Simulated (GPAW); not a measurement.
# KBr: which peaks come from the k-mesh?

KBr in the cubic space group Fm3̄m; a = 6.600 Å. Two runs with PBE in GPAW differ in the mesh of k-points alone. The plot shows ε₂, with Lorentzian lines of 0.20 eV full width.

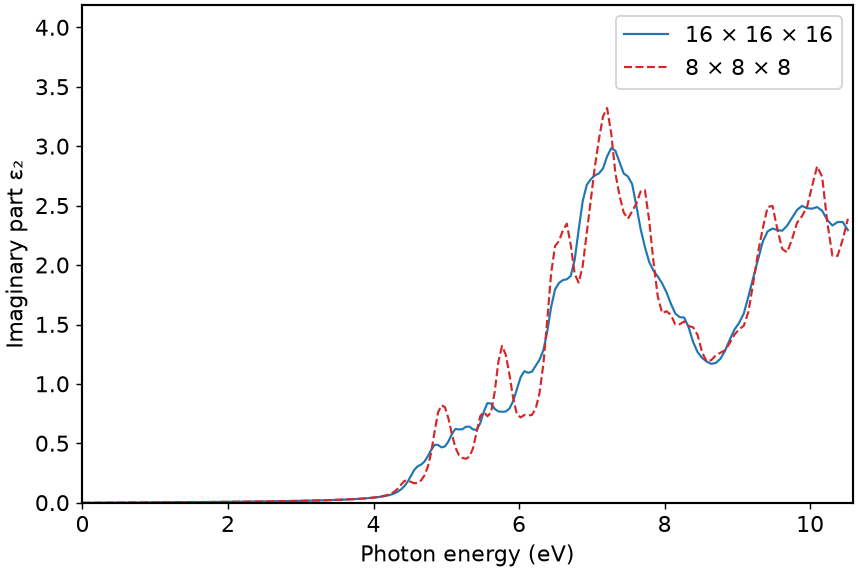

The two curves differ by up to 17 % of the tallest peak. The coarse mesh has peaks at 4.9 and 5.8 eV where the fine one gives less than two thirds of the height. With few points each transition shows as a line of its own, so such peaks belong largely to the sampling, not to the crystal. The dielectric constant ε∞ is less sensitive: 2.36 on both meshes.

Unless a measurement is named, the values are calculated.

Wall times in the study that this comes from, which may hold more runs than are used here (GPAW, PBE, KBr, 2 atoms, cutoff 450 eV), all on 1 thread of Arm Neoverse V2, shared host:

| run | k-mesh | local-field cutoff | wall time |
| --- | --- | --- | --- |
| SCF | 6×6×6 | – | 4.6 s |
| states at fixed density | 16×16×16 | – | 3.9 min |
| dielectric function | 16×16×16 | 50 eV | 26 s |
| states at fixed density | 8×8×8 | – | 55 s |
| dielectric function | 8×8×8 | 50 eV | 7.2 s |

Each time is that of one step. Some steps read the files of earlier runs, which need not all be listed here.
